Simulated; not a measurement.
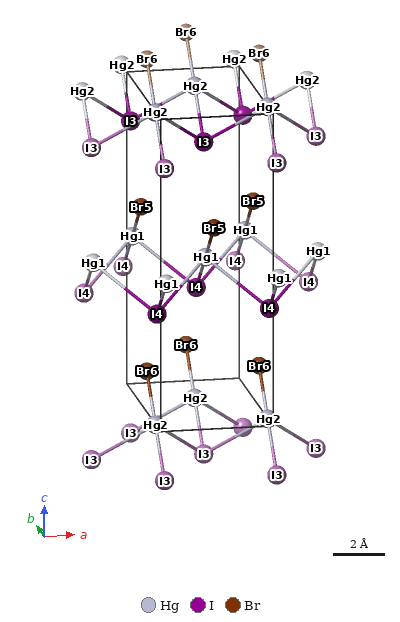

Figure 1. The structure as given in the input (ball-and-stick view of the cell 2 times as large as that of the calculation, set on its symmetry axes, seen slightly off an axis; neighbours outside the cell are drawn fainter; atoms are numbered from 1 in the order of the input). An atom can appear more than once, as a periodic image.

**Run report: HgIBr, geometry relaxation (part 1 of 2)**

- system: HgIBr (Cmc2₁, 6 atoms in the cell)
- method: DFT, PBE-D4, plane waves, PAW, no spin polarisation

The structure derives from a Materials Project entry. The geometry comes from this level: PBE. Figures and captions count atoms from 1; the log counts them from 0 in places.

### Input
```yaml
crystal:
  lattice:
    - [2.2841163267, -3.6433499189, 0.0]
    - [2.2841163267, 3.6433499189, 0.0]
    - [0.0, 0.0, 12.9402468943]
  atoms:
    - { symbol: Hg, position: [0.8399549387, 0.1600450613, 0.501911984] }
    - { symbol: Hg, position: [0.1600450613, 0.8399549387, 0.001911984] }
    - { symbol: I, position: [0.8899252548, 0.1100747452, 0.14045067] }
    - { symbol: I, position: [0.1100747452, 0.8899252548, 0.64045067] }
    - { symbol: Br, position: [0.5877167905, 0.4122832095, 0.3696363461] }
    - { symbol: Br, position: [0.4122832095, 0.5877167905, 0.8696363461] }
kpoints:
  mp_grid: { grid: [6, 6, 2] }
hamiltonian:
  xc: pbe
  dispersion: d4
scf:
  occupations: { method: fermi_dirac, width: 0.02 }
relax:
  f_tol: 0.005
  cell: {}
```

Run on 4 threads of Arm Neoverse V2, 24 GiB of memory available, shared host.

Command:
```bash
dft run input.yaml --threads 4 --pin off --max-ram 5529MiB --backend cpu --events-out ev --progress --plain --runs-dir out
```

### Log
```
Engine: dft, aarch64-unknown-linux-gnu
Pseudopotentials: kind: paw
Pseudopotential: Hg, paw, valence charge 20, recommended cutoff 420 eV (normal), Hg.paw
Pseudopotential: I, paw, valence charge 17, recommended cutoff 420 eV (normal), I.paw
Pseudopotential: Br, paw, valence charge 7, recommended cutoff 420 eV (normal), Br.paw
Functional definition: PBE
  parameter kappa = 0.804
  parameter beta = 0.06672455060314922
  exchange = pbe_x(kappa = kappa, mu = beta*pi^2/3)
  correlation = pbe_c(beta = beta)
Crystal: 6 atoms, lattice volume = 215.373 Å³
Basis set: ecut = 420 eV, 4193 PW (Γ), exchange–correlation on 60×60×180 points (8 copies of the dense FFT grid, shifted against one another)
Bands: 53, of which v1, the nominal top of the filled ones, is band 44 counted from 1 (43 counted from 0)
Symmetry: 4 space group operations
Space group: Cmc21 (ITA 36), of the structure as read, at distance tolerance 6.0e-5 Å
k-points: 26 of 72
Non-local potential: Hg, projectors of the file, l = 0: 3, l = 1: 2, l = 2: 2, l = 3: 1
Non-local potential: I, projectors of the file, l = 0: 2, l = 1: 2, l = 2: 2, l = 3: 2
Non-local potential: Br, projectors of the file, l = 0: 2, l = 1: 2, l = 2: 2
PAW form: soft (Blöchl's): semilocal exchange-correlation on the pseudo side does not see the compensation charge
PAW one-centre angular grid: Hg, 590 points (default); XC on 64 Gauss nodes
PAW one-centre angular grid: I, 590 points (default); XC on 64 Gauss nodes
PAW one-centre angular grid: Br, 110 points (default); XC on 64 Gauss nodes
Initial density: superposition of atomic densities (neutral atoms: chi_scale 0, normalization atom), corrected by the library's trained network
Initial wavefunctions: pseudopotential atomic-orbital guess
Functional: x = pbe(κ = 0.804, μ = 0.2195149727645171), c = pbe(β = 0.06672455060314922)
SCF iter   1: F=—  HF=-48223.037722 eV  |F-HF|=—  |Δ(HF+E_count)|=         —  Δρ=1.11e-3  dr2=5.37e-3  ethr=1.77e-3  ⟨swp⟩=9.9  Hψ=6361  notcnv=0  defer=3
preconditioner: auto → Resta (q_TF=auto, 2.350 Å⁻¹)  ε∞=4.0  [insulator: Δε(μ)=2.004 eV  Ē_g=10.607 eV  σ=0.020 eV  W_gap=1.00  n_scr=50 (ndim 8)  ℏωp=18.2 eV  f_vac=0.126  D(μ)=0.00/eV (n_scr^D=0)  ε∞_Penn≈4.0]
SCF iter   2: F=—  HF=-48223.041248 eV  |F-HF|=—  |Δ(HF+E_count)|=   3.53e-3  Δρ=5.55e-4  dr2=9.57e-4  ethr=6.10e-6  ⟨swp⟩=3.3  Hψ=3244  notcnv=0  defer=80
SCF iter   3: F=—  HF=-48223.041277 eV  |F-HF|=—  |Δ(HF+E_count)|=   2.89e-5  Δρ=2.81e-4  dr2=2.08e-4  ethr=1.09e-6  ⟨swp⟩=2.2  Hψ=1897  notcnv=0  defer=80
SCF iter   4: F=—  HF=-48223.041339 eV  |F-HF|=—  |Δ(HF+E_count)|=   6.13e-5  Δρ=5.55e-5  dr2=1.07e-5  ethr=2.37e-7  ⟨swp⟩=2.0  Hψ=1921  notcnv=0  defer=80
SCF iter   5: F=—  HF=-48223.041492 eV  |F-HF|=—  |Δ(HF+E_count)|=   1.54e-4  Δρ=2.30e-5  dr2=2.36e-6  ethr=1.21e-8  ⟨swp⟩=2.2  Hψ=2005  notcnv=0  defer=80
SCF iter   6: F=—  HF=-48223.041493 eV  |F-HF|=—  |Δ(HF+E_count)|=   5.86e-7  Δρ=7.88e-6  dr2=2.16e-7  ethr=2.68e-9  ⟨swp⟩=2.1  Hψ=1998  notcnv=0  defer=80
SCF iter   7: F=-48223.041493 eV  HF=-48223.041493 eV  |F-HF|=1.95e-8  |Δ(HF+E_count)|=   6.95e-8  Δρ=2.11e-6  dr2=1.69e-8  ethr=1.14e-10  ⟨swp⟩=5.0  Hψ=4967  notcnv=0
SCF 1 converged in 7 iterations: F = -48223.041493 eV  dr2 = 1.69e-8
  greatest PAW one-centre occupation: 1.000 electrons in one spin orbital (limit 2), on the Hg atom at site 1 (counted from 0), in its partial waves of l = 0
relax step   1: F+E_penalty+E_count = -48223.04149282 eV  Δ(F+E_penalty+E_count) = +0.000e0 eV  max|allowed force component| = 6.350e-3 eV/Å  Δτ_max = 0.0000 Å  P = -0.049 GPa  Ω = 215.373 Å³  (7 SCF iters, dr2 threshold 1.00e-7 eV, accepted)
Crystal: 6 atoms, lattice volume = 214.262 Å³
Basis set: ecut = 420 eV, 4177 PW (Γ), exchange–correlation on 60×60×180 points (8 copies of the dense FFT grid, shifted against one another)
Initial density: handed on by an earlier stage of this run
Initial wavefunctions: those handed on with the density
iter 1 solved again at ethr=6.02e-7 eV; its pass at ethr=3.10e-3 eV (dr2=5.30e-4 eV) is discarded
SCF iter   1: F=—  HF=-48223.041892 eV  |F-HF|=—  |Δ(HF+E_count)|=         —  Δρ=3.57e-4  dr2=2.96e-4  ethr=6.02e-7  ⟨swp⟩=3.2  Hψ=7026  notcnv=0
preconditioner: auto → Resta (q_TF=auto, 2.352 Å⁻¹)  ε∞=4.0  [insulator: Δε(μ)=1.974 eV  Ē_g=10.619 eV  σ=0.020 eV  W_gap=1.00  n_scr=50 (ndim 8)  ℏωp=18.3 eV  f_vac=0.122  D(μ)=0.00/eV (n_scr^D=0)  ε∞_Penn≈4.0]
SCF iter   2: F=—  HF=-48223.041825 eV  |F-HF|=—  |Δ(HF+E_count)|=   6.75e-5  Δρ=1.85e-4  dr2=5.49e-5  ethr=3.37e-7  ⟨swp⟩=2.2  Hψ=2286  notcnv=0
SCF iter   3: F=—  HF=-48223.041813 eV  |F-HF|=—  |Δ(HF+E_count)|=   1.19e-5  Δρ=4.37e-5  dr2=5.21e-6  ethr=6.24e-8  ⟨swp⟩=2.3  Hψ=1892  notcnv=0
SCF iter   4: F=—  HF=-48223.041962 eV  |F-HF|=—  |Δ(HF+E_count)|=   1.49e-4  Δρ=9.89e-6  dr2=4.32e-7  ethr=5.92e-9  ⟨swp⟩=2.1  Hψ=1682  notcnv=0
SCF iter   5: F=—  HF=-48223.041962 eV  |F-HF|=—  |Δ(HF+E_count)|=   2.14e-7  Δρ=4.30e-6  dr2=5.14e-8  ethr=4.91e-10  ⟨swp⟩=2.0  Hψ=1994  notcnv=0
SCF iter   6: F=-48223.041962 eV  HF=-48223.041962 eV  |F-HF|=5.77e-9  |Δ(HF+E_count)|=   5.23e-8  Δρ=1.26e-6  dr2=4.14e-9  ethr=1.58e-11  ⟨swp⟩=5.0  Hψ=5116  notcnv=0
SCF 2 converged in 6 iterations: F = -48223.041962 eV  dr2 = 4.14e-9
relax step   2: F+E_penalty+E_count = -48223.04196193 eV  Δ(F+E_penalty+E_count) = -4.691e-4 eV  max|allowed force component| = 7.723e-3 eV/Å  Δτ_max = 0.0066 Å  P = +0.019 GPa  Ω = 214.262 Å³  energy of the carried Pulay correction = +1.626e-4 eV  (6 SCF iters, dr2 threshold 1.39e-8 eV, accepted)
Crystal: 6 atoms, lattice volume = 214.043 Å³
Basis set: ecut = 420 eV, 4169 PW (Γ), exchange–correlation on 60×60×180 points (8 copies of the dense FFT grid, shifted against one another)
iter 1 solved again at ethr=4.55e-7 eV; its pass at ethr=3.10e-3 eV (dr2=4.01e-4 eV) is discarded
SCF iter   1: F=—  HF=-48223.042031 eV  |F-HF|=—  |Δ(HF+E_count)|=         —  Δρ=6.44e-4  dr2=4.09e-4  ethr=4.55e-7  ⟨swp⟩=3.1  Hψ=6915  notcnv=0
preconditioner: auto → Resta (q_TF=auto, 2.353 Å⁻¹)  ε∞=4.0  [insulator: Δε(μ)=1.962 eV  Ē_g=10.618 eV  σ=0.020 eV  W_gap=1.00  n_scr=50 (ndim 8)  ℏωp=18.3 eV  f_vac=0.122  D(μ)=0.00/eV (n_scr^D=0)  ε∞_Penn≈4.0]
SCF iter   2: F=—  HF=-48223.041942 eV  |F-HF|=—  |Δ(HF+E_count)|=   8.91e-5  Δρ=3.06e-4  dr2=6.53e-5  ethr=4.55e-7  ⟨swp⟩=2.3  Hψ=2091  notcnv=0
SCF iter   3: F=—  HF=-48223.041938 eV  |F-HF|=—  |Δ(HF+E_count)|=   4.37e-6  Δρ=6.34e-5  dr2=3.53e-6  ethr=7.42e-8  ⟨swp⟩=2.3  Hψ=2269  notcnv=0
SCF iter   4: F=—  HF=-48223.042090 eV  |F-HF|=—  |Δ(HF+E_count)|=   1.52e-4  Δρ=1.01e-5  dr2=1.89e-7  ethr=4.01e-9  ⟨swp⟩=2.4  Hψ=2170  notcnv=0
SCF iter   5: F=—  HF=-48223.042090 eV  |F-HF|=—  |Δ(HF+E_count)|=   6.61e-8  Δρ=2.91e-6  dr2=2.04e-8  ethr=2.14e-10  ⟨swp⟩=2.0  Hψ=2314  notcnv=0
SCF iter   6: F=-48223.042090 eV  HF=-48223.042090 eV  |F-HF|=1.96e-9  |Δ(HF+E_count)|=   1.93e-8  Δρ=8.95e-7  dr2=2.22e-9  ethr=4.24e-12  ⟨swp⟩=5.0  Hψ=5076  notcnv=0
SCF 3 converged in 6 iterations: F = -48223.042090 eV  dr2 = 2.22e-9
relax step   3: F+E_penalty+E_count = -48223.04208987 eV  Δ(F+E_penalty+E_count) = -1.279e-4 eV  max|allowed force component| = 2.474e-3 eV/Å  Δτ_max = 0.0086 Å  P = +0.011 GPa  Ω = 214.043 Å³  energy of the carried Pulay correction = +1.947e-4 eV  (6 SCF iters, dr2 threshold 3.73e-9 eV, accepted)
iter 1 solved again at ethr=1.62e-7 eV; its pass at ethr=3.10e-3 eV (dr2=1.42e-4 eV) is discarded
SCF iter   1: F=—  HF=-48223.041974 eV  |F-HF|=—  |Δ(HF+E_count)|=         —  Δρ=3.46e-4  dr2=1.22e-4  ethr=1.62e-7  ⟨swp⟩=3.0  Hψ=7514  notcnv=0
preconditioner: auto → Resta (q_TF=auto, 2.353 Å⁻¹)  ε∞=4.0  [insulator: Δε(μ)=1.952 eV  Ē_g=10.616 eV  σ=0.020 eV  W_gap=1.00  n_scr=50 (ndim 8)  ℏωp=18.3 eV  f_vac=0.122  D(μ)=0.00/eV (n_scr^D=0)  ε∞_Penn≈4.0]
SCF iter   2: F=—  HF=-48223.041962 eV  |F-HF|=—  |Δ(HF+E_count)|=   1.18e-5  Δρ=1.71e-4  dr2=2.34e-5  ethr=1.39e-7  ⟨swp⟩=3.0  Hψ=2431  notcnv=0
SCF iter   3: F=—  HF=-48223.041954 eV  |F-HF|=—  |Δ(HF+E_count)|=   8.02e-6  Δρ=3.12e-5  dr2=1.29e-6  ethr=2.66e-8  ⟨swp⟩=2.6  Hψ=2364  notcnv=0
SCF iter   4: F=—  HF=-48223.042097 eV  |F-HF|=—  |Δ(HF+E_count)|=   1.43e-4  Δρ=5.28e-6  dr2=1.01e-7  ethr=1.47e-9  ⟨swp⟩=2.1  Hψ=2190  notcnv=0
SCF iter   5: F=—  HF=-48223.042097 eV  |F-HF|=—  |Δ(HF+E_count)|=   3.96e-8  Δρ=2.26e-6  dr2=1.63e-8  ethr=1.15e-10  ⟨swp⟩=3.0  Hψ=2463  notcnv=0
SCF iter   6: F=—  HF=-48223.042097 eV  |F-HF|=—  |Δ(HF+E_count)|=   1.17e-8  Δρ=8.59e-7  dr2=1.81e-9  ethr=1.86e-11  ⟨swp⟩=2.0  Hψ=1971  notcnv=0
SCF iter   7: F=—  HF=-48223.042097 eV  |F-HF|=—  |Δ(HF+E_count)|=   1.08e-9  Δρ=2.88e-7  dr2=1.81e-10  ethr=2.06e-12  ⟨swp⟩=2.0  Hψ=2470  notcnv=0
SCF iter   8: F=-48223.042097 eV  HF=-48223.042097 eV  |F-HF|=2.91e-11  |Δ(HF+E_count)|=  2.18e-10  Δρ=7.20e-8  dr2=1.47e-11  ethr=1.00e-12  ⟨swp⟩=5.0  Hψ=5059  notcnv=0
SCF 4 converged in 8 iterations: F = -48223.042097 eV  dr2 = 1.47e-11
relax step   4: F+E_penalty+E_count = -48223.04209727 eV  Δ(F+E_penalty+E_count) = -7.400e-6 eV  max|allowed force component| = 6.229e-3 eV/Å  Δτ_max = 0.0057 Å  P = -0.013 GPa  Ω = 214.043 Å³  energy of the carried Pulay correction = +1.947e-4 eV  (8 SCF iters, accepted)
Crystal: 6 atoms, lattice volume = 214.042 Å³
iter 1 solved again at ethr=1.58e-7 eV; its pass at ethr=3.10e-3 eV (dr2=1.39e-4 eV) is discarded
SCF iter   1: F=—  HF=-48223.042024 eV  |F-HF|=—  |Δ(HF+E_count)|=         —  Δρ=3.48e-4  dr2=1.24e-4  ethr=1.58e-7  ⟨swp⟩=3.8  Hψ=7400  notcnv=0
preconditioner: auto → Resta (q_TF=auto, 2.353 Å⁻¹)  ε∞=4.0  [insulator: Δε(μ)=1.956 eV  Ē_g=10.616 eV  σ=0.020 eV  W_gap=1.00  n_scr=50 (ndim 8)  ℏωp=18.3 eV  f_vac=0.122  D(μ)=0.00/eV (n_scr^D=0)  ε∞_Penn≈4.0]
SCF iter   2: F=—  HF=-48223.042016 eV  |F-HF|=—  |Δ(HF+E_count)|=   8.68e-6  Δρ=1.80e-4  dr2=2.87e-5  ethr=1.41e-7  ⟨swp⟩=2.0  Hψ=2045  notcnv=0
SCF iter   3: F=—  HF=-48223.041995 eV  |F-HF|=—  |Δ(HF+E_count)|=   2.07e-5  Δρ=2.48e-5  dr2=1.23e-6  ethr=3.26e-8  ⟨swp⟩=2.0  Hψ=2002  notcnv=0
SCF iter   4: F=—  HF=-48223.042150 eV  |F-HF|=—  |Δ(HF+E_count)|=   1.55e-4  Δρ=6.84e-6  dr2=1.41e-7  ethr=1.39e-9  ⟨swp⟩=2.0  Hψ=2314  notcnv=0
SCF iter   5: F=—  HF=-48223.042150 eV  |F-HF|=—  |Δ(HF+E_count)|=   6.94e-8  Δρ=2.23e-6  dr2=1.77e-8  ethr=1.60e-10  ⟨swp⟩=2.0  Hψ=2312  notcnv=0
SCF iter   6: F=-48223.042150 eV  HF=-48223.042150 eV  |F-HF|=1.84e-9  |Δ(HF+E_count)|=   2.45e-8  Δρ=4.84e-7  dr2=7.33e-10  ethr=2.76e-12  ⟨swp⟩=5.0  Hψ=5121  notcnv=0
SCF 5 converged in 6 iterations: F = -48223.042150 eV  dr2 = 7.33e-10
relax step   5: F+E_penalty+E_count = -48223.04215009 eV  Δ(F+E_penalty+E_count) = -5.282e-5 eV  max|allowed force component| = 1.734e-3 eV/Å  Δτ_max = 0.0091 Å  P = -0.004 GPa  Ω = 214.042 Å³  energy of the carried Pulay correction = +1.949e-4 eV  (6 SCF iters, dr2 threshold 2.42e-9 eV, accepted)
Crystal: 6 atoms, lattice volume = 214.027 Å³
iter 1 solved again at ethr=7.90e-8 eV; its pass at ethr=3.10e-3 eV (dr2=6.95e-5 eV) is discarded
```

Time and hardware: the PBE-D4 relaxation behind this (6 atoms in its input) took 40 s on 4 threads of Arm Neoverse V2. The machine was shared with other jobs. The program was a development build.
